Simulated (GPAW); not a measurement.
Consider ZrS₂.

Input file:

```
from ase.dft.bandgap import bandgap
from ase.io import read, write
from ase.units import Bohr, GPa
from gpaw import GPAW, PW
from gpaw.elf import elf_from_dft_calculation

atoms = read('ZrS2.xyz')

calc = GPAW(mode=PW(600),
            xc='PBE',
            kpts={'size': (8, 8, 5), 'gamma': True},
            occupations={'name': 'methfessel-paxton', 'order': 0, 'width': 0.011},
            nbands=24,
            convergence={'density': 1e-05, 'energy': 1e-05},
            maxiter=150,
            txt='gpaw.txt')
atoms.calc = calc
energy = atoms.get_potential_energy()
forces = atoms.get_forces()
stress = atoms.get_stress()
calc.write('gs.gpw')
write('result.traj', atoms)
print(f'Energy: {energy:.6f} eV')
print('Forces (eV/A):')
print(forces.round(4))
print('Stress (GPa):', (stress / GPa).round(3))
print('Fermi level:', round(calc.get_fermi_level(), 4), 'eV')
print(f'Gap: {bandgap(calc)[0]:.4f} eV, direct: {bandgap(calc, direct=True)[0]:.4f} eV')

# fields on the real-space grid
write('density.cube', atoms, data=calc.get_pseudo_density() * Bohr**3)
write('potential.cube', atoms, data=calc.get_electrostatic_potential())
write('elf.cube', atoms, data=elf_from_dft_calculation(calc).data)
```

Launched as:

```sh
OMP_NUM_THREADS=1 python run.py
```

Below, planes, directions and counts refer to the conventional cell (a = 3.69 Å, b = 3.69 Å, c = 6.04 Å, α = 90.00°, β = 90.00°, γ = 120.00°).

Space group P-3m1; a structure from a database of computed crystals, not necessarily the ambient phase.

Theory: Kohn-Sham DFT of a periodic cell, PBE, GPAW PAW data sets (gpaw-data 1.2.1) in GPAW 26.7.0.

Question: Predict the valence pseudo-density and electron localisation function between the atoms.

Answer: Zr–S (2.57 Å): ρ at the midpoint is about 0.43 e/Å³; the ELF peaks at about 0.85 in the valence shell of S, 0.9 Å from its nucleus, and is about 0.40 at the midpoint.

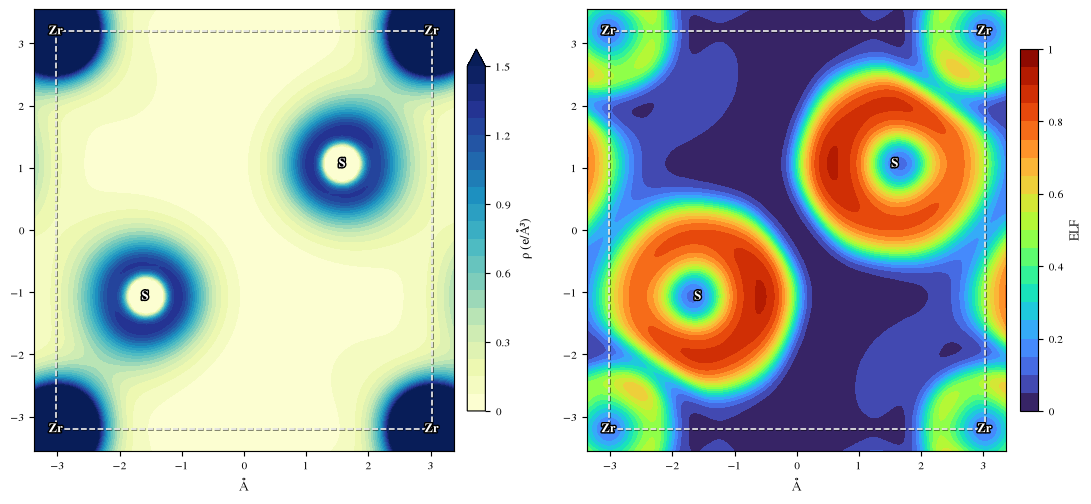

Computed valence pseudo-density and electron localisation function on the (110) plane of the conventional cell, in this order. 

The density is the valence pseudo-density of a PAW calculation; it isn't the true density close to the nuclei.

The PBE single point behind this (3 atoms in its input) needed 37 s (wall time) on one thread of Arm Neoverse V2. The host was shared with other jobs, which can slow a run.
